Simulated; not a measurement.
# The crystal structure of Sb

Sb, cubic, space group Pm3̄m (No. 221), with a = 3.062 Å. Cell and atoms were relaxed with PBEsol.

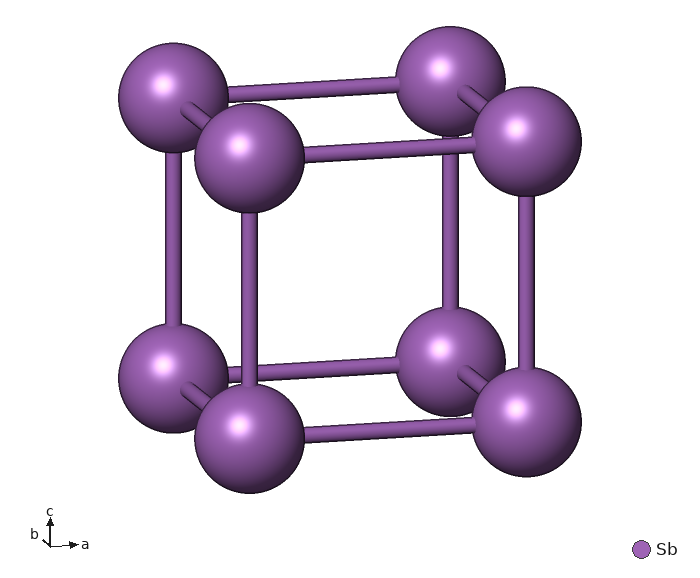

Around each Sb lie six Sb, at the corners of a regular octahedron, 3.06 Å away. Taken together, the bonds run through the whole crystal in three dimensions.

With 1 formula unit in a cell of 28.7 Å³ the density is 7.04 g/cm³. This is not the usual form of Sb, which has the space group R3̄m.

Measured cost: 5.6 s on 4 threads of Arm Neoverse V2, shared host (cell relaxation, PBEsol, Sb, 1 atom, k-mesh 14×14×14, cutoff 420 eV).
